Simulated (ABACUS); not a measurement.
**Band-structure run of Bi**

Bi (R-3m, 2 atoms in the cell), computed with Kohn-Sham DFT of a periodic cell, M06-L, SG15 ONCV 1.2 PBE, no spin polarisation (ABACUS 3.10.1).

The structure derives from an entry of the Crystallography Open Database. It belongs to a series of runs on one base structure; here: bands on the converged density.

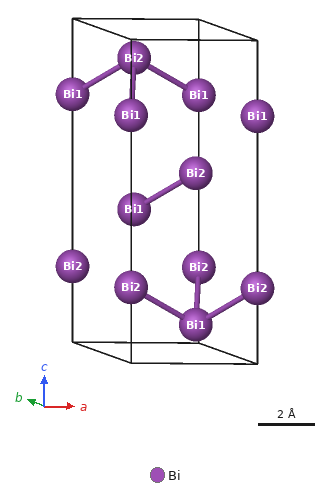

*The structure (ball-and-stick view of the cell 3 times as large as that of the calculation, set on its symmetry axes, seen at an oblique angle; atoms are numbered from 1 in the order of the input).*

Near neighbours in the crystal (not all of them lie inside the picture): Bi has 3 Bi at 3.06 Å.

## The input
```
INPUT_PARAMETERS
suffix              Bi
calculation         nscf
basis_type          pw
pseudo_dir          ./
symmetry            -1
dft_functional      MGGA_X_M06_L+MGGA_C_M06_L
ecutwfc             76.0
pseudo_rcut         10
nspin               1
nbands              25
ks_solver           dav
smearing_method     fd
smearing_sigma      0.00367493
scf_thr             1e-08
scf_nmax            100
mixing_type         broyden
mixing_beta         0.7
mixing_tau          1
init_chg            file
pw_diag_thr         1e-07
out_band            1
kpar                4
```

## File STRU
```
ATOMIC_SPECIES
Bi 208.9804 Bi_ONCV_PBE-1.2.upf

LATTICE_CONSTANT
1.8897261246

LATTICE_VECTORS
2.2675000000 1.3091417354 3.9380000000
-2.2675000000 1.3091417354 3.9380000000
0.0000000000 -2.6182834708 3.9380000000

ATOMIC_POSITIONS
Direct

Bi
0.0
2
0.7660000000 0.7660000000 0.7660000000 1 1 1
0.2340000000 0.2340000000 0.2340000000 1 1 1
```

## File KPT
```
K_POINTS
13
Line
0.00000000 0.00000000 0.00000000 10 // G
0.50000000 0.00000000 0.00000000 10 // L
0.50000000 0.24034345 -0.24034345 1 // B1
0.75965655 0.50000000 0.24034345 10 // B
0.50000000 0.50000000 0.50000000 10 // Z
0.00000000 0.00000000 0.00000000 10 // G
0.37017172 0.00000000 -0.37017172 1 // X
0.62982828 0.37017172 0.00000000 10 // Q
0.50000000 0.50000000 0.00000000 10 // F
0.62982828 0.62982828 0.24034345 10 // P1
0.50000000 0.50000000 0.50000000 1 // Z
0.50000000 0.00000000 0.00000000 10 // L
0.75965655 0.37017172 0.37017172 1 // P
```

Machine: 4 threads of AMD EPYC (Zen 5), 16 GiB of memory available, shared host.

Launch command:
```bash
OMP_NUM_THREADS=1 mpirun -np 4 abacus > log
```

## What the program printed
```
ABACUS v3.10.1

               Atomic-orbital Based Ab-initio Computation at UStc

 ------------------------------------------------------------------------------------

 READING GENERAL INFORMATION
                           global_out_dir = OUT.Bi/
                           global_in_card = INPUT
                               pseudo_dir = ./
                              orbital_dir =
                                    DSIZE = 4
                                    GSIZE = 1

 READING UNITCELL INFORMATION
                                    ntype = 1
                  lattice constant (Bohr) = 1.88973
              lattice constant (Angstrom) = 1

 READING ATOM TYPE 1
                               atom label = Bi
                      L=0, number of zeta = 1
                      L=1, number of zeta = 1
                      L=2, number of zeta = 1
             number of atom for this type = 2

                        TOTAL ATOM NUMBER = 2
DIRECT COORDINATES
    atom                   x                   y                   z     mag                  vx                  vy                  vz
taud_Bi1            0.7660000000        0.7660000000        0.7660000000  0.0000        0.0000000000        0.0000000000        0.0000000000
taud_Bi2            0.2340000000        0.2340000000        0.2340000000  0.0000        0.0000000000        0.0000000000        0.0000000000

                          Volume (Bohr^3) = 473.323
                             Volume (A^3) = 70.1391

 Lattice vectors: (Cartesian coordinate: in unit of a_0)
              +2.2675            +1.30914              +3.938
              -2.2675            +1.30914              +3.938
                   +0            -2.61828              +3.938
 Reciprocal vectors: (Cartesian coordinate: in unit of 2 pi/a_0)
            +0.220507            +0.12731          +0.0846453
            -0.220507            +0.12731          +0.0846453
                   +0            -0.25462          +0.0846453
 The esolver type has been set to : ksdft_pw

                PAO radial cut off (Bohr) = 10

 Read in pseudopotential file is Bi_ONCV_PBE-1.2.upf
                     pseudopotential type = NC
          exchange-correlation functional = PBE
                 nonlocal core correction = 0
                        valence electrons = 15
                                     lmax = 3
                           number of zeta = 0
                     number of projectors = 8
                           L of projector = 0
                           L of projector = 0
                           L of projector = 1
                           L of projector = 1
                           L of projector = 2
                           L of projector = 2
                           L of projector = 3
                           L of projector = 3
 XC functional updated to : MGGA_X_M06_L+MGGA_C_M06_L
          exchange-correlation functional = MGGA_X_M06_L+MGGA_C_M06_L
     initial pseudo atomic orbital number = 0

 SETUP THE ELECTRONS NUMBER
            electron number of element Bi = 15
      total electron number of element Bi = 30
            AUTOSET number of electrons:  = 30
                           occupied bands = 15
                                   NBANDS = 25
                                   NLOCAL = 18

%%%%%%%%%%%%%%%%%%%%%%%%%%%%%%%%%%%%%%%%%%%%%%%%%%%%%%%%%%%%%%%%%%%%%%%%%%%%%%%%%%%%%%%%%%%%%%%%%%%%%%%%%%
 Warning: the number of valence electrons in pseudopotential > 5 for Bi: [Xe] 4f14 5d10 6s2 6p3
 Pseudopotentials with additional electrons can yield (more) accurate outcomes, but may be less efficient.
 If you're confident that your chosen pseudopotential is appropriate, you can safely ignore this warning.
%%%%%%%%%%%%%%%%%%%%%%%%%%%%%%%%%%%%%%%%%%%%%%%%%%%%%%%%%%%%%%%%%%%%%%%%%%%%%%%%%%%%%%%%%%%%%%%%%%%%%%%%%%

 SETUP THE PLANE WAVE BASIS
 energy cutoff for charge/potential (unit:Ry) = 304
            fft grid for charge/potential = [ 50, 50, 50 ]
                        fft grid division = [ 1, 1, 1 ]
        big fft grid for charge/potential = [ 50, 50, 50 ]
                                     nbxx = 125000
                                     nrxx = 125000

 SETUP PLANE WAVES FOR CHARGE/POTENTIAL
                    number of plane waves = 42413
                         number of sticks = 1625

 PARALLEL PW FOR CHARGE/POTENTIAL
     PROC   COLUMNS(POT)             PW
        1           1625          42413
 --------------- sum -------------------
        1           1625          42413
                            number of |g| = 2982
                                  max |g| = 27.4848
                                  min |g| = 0

----------- Double Check Mixing Parameters Begin ------------
mixing_type: broyden
mixing_beta: 0.7
mixing_gg0: 1
mixing_gg0_min: 0.1
mixing_ndim: 8
----------- Double Check Mixing Parameters End ------------

 SETUP K-POINTS
                                    nspin = 1
                                   nkstot = 94
K-POINTS DIRECT COORDINATES
 KPOINTS    DIRECT_X    DIRECT_Y    DIRECT_Z  WEIGHT
       1  0.00000000  0.00000000  0.00000000  1.0000
       2  0.05000000  0.00000000  0.00000000  1.0000
       3  0.10000000  0.00000000  0.00000000  1.0000
       4  0.15000000  0.00000000  0.00000000  1.0000
       5  0.20000000  0.00000000  0.00000000  1.0000
       6  0.25000000  0.00000000  0.00000000  1.0000
       7  0.30000000  0.00000000  0.00000000  1.0000
       8  0.35000000  0.00000000  0.00000000  1.0000
       9  0.40000000  0.00000000  0.00000000  1.0000
      10  0.45000000  0.00000000  0.00000000  1.0000
      11  0.50000000  0.00000000  0.00000000  1.0000
      12  0.50000000  0.02403434 -0.02403434  1.0000
      13  0.50000000  0.04806869 -0.04806869  1.0000
      14  0.50000000  0.07210303 -0.07210303  1.0000
      15  0.50000000  0.09613738 -0.09613738  1.0000
      16  0.50000000  0.12017172 -0.12017172  1.0000
      17  0.50000000  0.14420607 -0.14420607  1.0000
      18  0.50000000  0.16824041 -0.16824041  1.0000
      19  0.50000000  0.19227476 -0.19227476  1.0000
      20  0.50000000  0.21630911 -0.21630911  1.0000
      21  0.50000000  0.24034345 -0.24034345  1.0000
      22  0.75965655  0.50000000  0.24034345  1.0000
      23  0.73369089  0.50000000  0.26630910  1.0000
      24  0.70772524  0.50000000  0.29227476  1.0000
      25  0.68175959  0.50000000  0.31824041  1.0000
      26  0.65579393  0.50000000  0.34420607  1.0000
      27  0.62982827  0.50000000  0.37017172  1.0000
      28  0.60386262  0.50000000  0.39613738  1.0000
      29  0.57789696  0.50000000  0.42210303  1.0000
      30  0.55193131  0.50000000  0.44806869  1.0000
[... 64 further k points ...]

           k-point number in this process = 24
       minimum distributed K point number = 23

[... K-POINTS CARTESIAN COORDINATES: 24 rows ...]

[... K-POINTS DIRECT COORDINATES: 24 rows ...]

 SETUP PLANE WAVES FOR WAVE FUNCTIONS
     energy cutoff for wavefunc (unit:Ry) = 76
              fft grid for wave functions = [ 50, 50, 50 ]
                    number of plane waves = 6429
                         number of sticks = 463

 PARALLEL PW FOR WAVE FUNCTIONS
     PROC   COLUMNS(POT)             PW
        1            463           6429
 --------------- sum -------------------
        1            463           6429

 SETUP NONLOCAL PSEUDOPOTENTIALS IN PLANE WAVE BASIS
 Bi non-local projectors:
 projector 1 L=0
 projector 2 L=0
 projector 3 L=1
 projector 4 L=1
 projector 5 L=2
 projector 6 L=2
 projector 7 L=3
 projector 8 L=3
      TOTAL NUMBER OF NONLOCAL PROJECTORS = 64

 Init Non-Local PseudoPotential table :
 Init Non-Local-Pseudopotential done.

                                     npwx = 5325

 -------------------------------------------
 NONSELF-CONSISTENT
 -------------------------------------------
                                 init_chg = file
 try to read charge from file
 Read in the charge density: OUT.Bi//Bi-CHARGE-DENSITY.restart
 try to read kinetic energy density from file
 Read in the kinetic energy density: OUT.Bi//Bi-TAU-DENSITY.restart

 PW ALGORITHM --------------- ION=   1  ELEC=   1--------------------------------

 k(1/94) Iter steps (avg)=13 threshold=1e-07
 k(2/94) Iter steps (avg)=13 threshold=1e-07
 k(3/94) Iter steps (avg)=13 threshold=1e-07
 k(4/94) Iter steps (avg)=13 threshold=1e-07
 k(5/94) Iter steps (avg)=14 threshold=1e-07
 k(6/94) Iter steps (avg)=16 threshold=1e-07
 k(7/94) Iter steps (avg)=18 threshold=1e-07
 k(8/94) Iter steps (avg)=18 threshold=1e-07
 k(9/94) Iter steps (avg)=19 threshold=1e-07
 k(10/94) Iter steps (avg)=23 threshold=1e-07
 k(11/94) Iter steps (avg)=28 threshold=1e-07
 k(12/94) Iter steps (avg)=25 threshold=1e-07
 k(13/94) Iter steps (avg)=23 threshold=1e-07
 k(14/94) Iter steps (avg)=19 threshold=1e-07
 k(15/94) Iter steps (avg)=23 threshold=1e-07
 k(16/94) Iter steps (avg)=23 threshold=1e-07
 k(17/94) Iter steps (avg)=23 threshold=1e-07
 k(18/94) Iter steps (avg)=23 threshold=1e-07
 k(19/94) Iter steps (avg)=23 threshold=1e-07
 k(20/94) Iter steps (avg)=21 threshold=1e-07
 k(21/94) Iter steps (avg)=22 threshold=1e-07
 k(22/94) Iter steps (avg)=20 threshold=1e-07
 k(23/94) Iter steps (avg)=22 threshold=1e-07
 k(24/94) Iter steps (avg)=23 threshold=1e-07
[... levels at 24 k points of this process ...]

 Density error is 0.00000000000
                          Error Threshold = 1.00000000000e-07
----------------------------------------------------------
     Energy           Rydberg                 eV
----------------------------------------------------------
 E_KohnSham     -270.6359246696      -3682.1906590059
 E_KS(sigma->0) -270.6356794032      -3682.1873219852
 E_Harris       -270.6359246696      -3682.1906590059
 E_band         -14.5649795036       -198.1667125020
 E_one_elec     -96.4710411065       -1312.5558510407
 E_Hartree      61.5239681101        837.0765298675
 E_xc           -30.3675993914       -413.1723863037
 E_Ewald        -205.3207617491      -2793.5322774876
 E_entropy(-TS) -0.0004905328        -0.0066740414
 E_descf        0.0000000000         0.0000000000
 E_exx          0.0000000000         0.0000000000
 E_Fermi        0.7603708201         10.3453757464
----------------------------------------------------------

 charge density convergence is achieved
 final etot is -3682.1906590 eV
 EFERMI = 10.345375746 eV

 STATE ENERGY(eV) AND OCCUPATIONS    NSPIN == 1
 1/24 kpoint (Cartesian) = 0.0000 0.0000 0.0000 (5325 pws)
       1       -12.5346      0.0212766
       2       -12.5346      0.0212766
       3       -12.3603      0.0212766
       4       -12.3603      0.0212766
       5       -12.3536      0.0212766
       6       -12.1657      0.0212766
       7       -12.1411      0.0212766
       8       -12.1411      0.0212766
       9       -12.0335      0.0212766
      10       -12.0335      0.0212766
      11       -3.17696      0.0212766
      12        2.24492      0.0212766
      13        9.03857      0.0212766
      14        9.28253      0.0212766
      15        9.28253      0.0212766
      16        13.0109    1.49892e-25
      17        13.4038    5.79223e-29
      18        13.4038    5.79223e-29
      19        15.8528    3.09542e-50
      20        16.0306    8.84405e-52
      21        16.3014    3.92830e-54
      22        16.7050    1.22807e-57
      23        16.7050    1.22807e-57
      24        19.2524    9.18047e-80
      25        19.2524    9.18045e-80

 2/24 kpoint (Cartesian) = 0.011025 0.0063655 0.0042323 (5296 pws)
       1       -12.5326      0.0212766
       2       -12.5321      0.0212766
       3       -12.3594      0.0212766
       4       -12.3587      0.0212766
       5       -12.3523      0.0212766
       6       -12.1670      0.0212766
       7       -12.1425      0.0212766
       8       -12.1421      0.0212766
       9       -12.0362      0.0212766
      10       -12.0355      0.0212766
      11       -3.15360      0.0212766
      12        2.19407      0.0212766
      13        9.05171      0.0212766
      14        9.27745      0.0212766
      15        9.28068      0.0212766
      16        12.9718    3.27377e-25
      17        13.2356    1.67311e-27
      18        13.3512    1.65859e-28
      19        15.7472    2.55747e-49
      20        16.0331    8.41445e-52
      21        16.3806    8.07177e-55
      22        16.7324    7.09761e-58
      23        17.0898    5.58281e-61
      24        19.3736    8.12195e-81
      25        19.3969    5.09604e-81

 3/24 kpoint (Cartesian) = 0.022051 0.012731 0.0084645 (5285 pws)
       1       -12.5268      0.0212766
       2       -12.5247      0.0212766
       3       -12.3569      0.0212766
       4       -12.3541      0.0212766
       5       -12.3481      0.0212766
       6       -12.1708      0.0212766
       7       -12.1466      0.0212766
       8       -12.1448      0.0212766
       9       -12.0442      0.0212766
      10       -12.0415      0.0212766
      11       -3.08372      0.0212766
      12        2.04556      0.0212766
      13        9.08395      0.0212766
      14        9.26856      0.0212766
      15        9.27588      0.0212766
      16        12.7453    3.03498e-23
      17        12.9651    3.74514e-25
      18        13.2021    3.27155e-27
      19        15.4142    1.99742e-46
      20        16.2059    2.65525e-53
      21        16.8211    1.20317e-58
      22        16.8271    1.06738e-58
      23        17.7926    4.39080e-67
      24        19.7142    8.94390e-84
      25        19.7972    1.69877e-84

 4/24 kpoint (Cartesian) = 0.033076 0.019096 0.012697 (5289 pws)
       1       -12.5174      0.0212766
       2       -12.5126      0.0212766
       3       -12.3533      0.0212766
       4       -12.3467      0.0212766
       5       -12.3409      0.0212766
       6       -12.1775      0.0212766
       7       -12.1533      0.0212766
       8       -12.1489      0.0212766
       9       -12.0572      0.0212766
      10       -12.0512      0.0212766
      11       -2.96796      0.0212766
      12        1.81058      0.0212766
      13        9.10923      0.0212766
      14        9.27035      0.0212766
      15        9.28105      0.0212766
      16        12.2951    2.46905e-19
      17        12.7791    1.54327e-23
      18        12.9801    2.77452e-25
      19        15.2162    1.04858e-44
      20        16.3410    1.78227e-54
      21        17.0102    2.73993e-60
      22        17.5480    5.84937e-65
      23        18.6252    2.56958e-74
      24        20.2241    3.33146e-88
      25        20.3867        0.00000

 5/24 kpoint (Cartesian) = 0.044101 0.025462 0.016929 (5298 pws)
       1       -12.5049      0.0212766
       2       -12.4961      0.0212766
       3       -12.3488      0.0212766
       4       -12.3366      0.0212766
       5       -12.3308      0.0212766
       6       -12.1873      0.0212766
       7       -12.1626      0.0212766
       8       -12.1539      0.0212766
       9       -12.0744      0.0212766
      10       -12.0638      0.0212766
      11       -2.80742      0.0212766
      12        1.50495      0.0212766
      13        9.10132      0.0212766
      14        9.26688      0.0212766
      15        9.34205      0.0212766
      16        11.8305    2.68262e-15
      17        12.5395    1.86103e-21
      18        12.7161    5.44623e-23
      19        15.1934    1.65288e-44
      20        16.5639    2.06161e-56
      21        17.2914    9.90050e-63
      22        18.3649    4.68745e-72
      23        19.5554    2.13941e-82
      24        20.8528        0.00000
      25        21.1060        0.00000

 6/24 kpoint (Cartesian) = 0.055127 0.031827 0.021161 (5287 pws)
       1       -12.4899      0.0212766
       2       -12.4756      0.0212766
       3       -12.3437      0.0212766
       4       -12.3244      0.0212766
       5       -12.3183      0.0212766
       6       -12.2006      0.0212766
       7       -12.1741      0.0212766
       8       -12.1594      0.0212766
       9       -12.0949      0.0212766
      10       -12.0788      0.0212766
      11       -2.60386      0.0212766
      12        1.14656      0.0212766
      13        9.07639      0.0212766
      14        9.26792      0.0212766
      15        9.43892      0.0212766
      16        11.3999    1.47496e-11
      17        12.2472    6.43330e-19
      18        12.4404    1.35187e-20
      19        15.3464    7.75670e-46
      20        16.8921    2.90689e-59
      21        17.6680    5.30512e-66
      22        19.1718    4.59350e-79
      23        20.5611        0.00000
      24        21.5534        0.00000
      25        21.9002        0.00000

[... levels at 18 further k points ...]

 --------------------------------------------
 !FINAL_ETOT_IS -3682.190659005880 eV
 --------------------------------------------

 Output bands in file: OUT.Bi/BANDS_1.dat
```

## Standard output
```
ABACUS v3.10.1

               Atomic-orbital Based Ab-initio Computation at UStc

4,OpenMP thread number: 1,Total thread number: 4,Local thread limit: 96

 dft_functional readin is: MGGA_X_M06_L+MGGA_C_M06_L
 dft_functional in pseudopot file is: PBE
 Please make sure this is what you need

%%%%%%%%%%%%%%%%%%%%%%%%%%%%%%%%%%%%%%%%%%%%%%%%%%%%%%%%%%%%%%%%%%%%%%%%%%%%%%%%%%%%%%%%%%%%%%%%%%%%%%%%%
 Warning: the number of valence electrons in pseudopotential > 5 for Bi: [Xe] 4f14 5d10 6s2 6p3
 Pseudopotentials with additional electrons can yield (more) accurate outcomes, but may be less efficient.
 If you're confident that your chosen pseudopotential is appropriate, you can safely ignore this warning.
%%%%%%%%%%%%%%%%%%%%%%%%%%%%%%%%%%%%%%%%%%%%%%%%%%%%%%%%%%%%%%%%%%%%%%%%%%%%%%%%%%%%%%%%%%%%%%%%%%%%%%%%%

 UNIFORM GRID DIM        : 50 * 50 * 50
 UNIFORM GRID DIM(BIG)   : 50 * 50 * 50
func,idMGGA_X_M06_L 203
func,idMGGA_C_M06_L 233
 ---------------------------------------------------------
 ---------------------------------------------------------
 SPIN    KPOINTS         PROCESSORS  THREADS
 1       94              4           4
 ---------------------------------------------------------
 Use plane wave basis
 ---------------------------------------------------------
 ELEMENT NATOM       XC
 Bi      2
 ---------------------------------------------------------
 Initial plane wave basis and FFT box
 ---------------------------------------------------------
 -------------------------------------------
 NONSELF-CONSISTENT :
 -------------------------------------------
 START CHARGE      : file
 ITER       ETOT/eV          EDIFF/eV         DRHO         DKIN     TIME/s
 DA1     -3.68219066e+03   0.00000000e+00   0.0000e+00   0.0000e+00  33.91
```

## Summary

| quantity | value |
| --- | --- |
| outcome | converged |
| space group (tolerance 0.01 Å) | R-3m (166) |
| electrons treated | 30 |
| Fermi energy of the self-consistent step | 10.158 eV |
| wall time | 34 s (CPU time 2.3 min) |
| peak memory | 0.64 GiB |

## Notes

Spin–orbit coupling is left out, which matters for Bi.
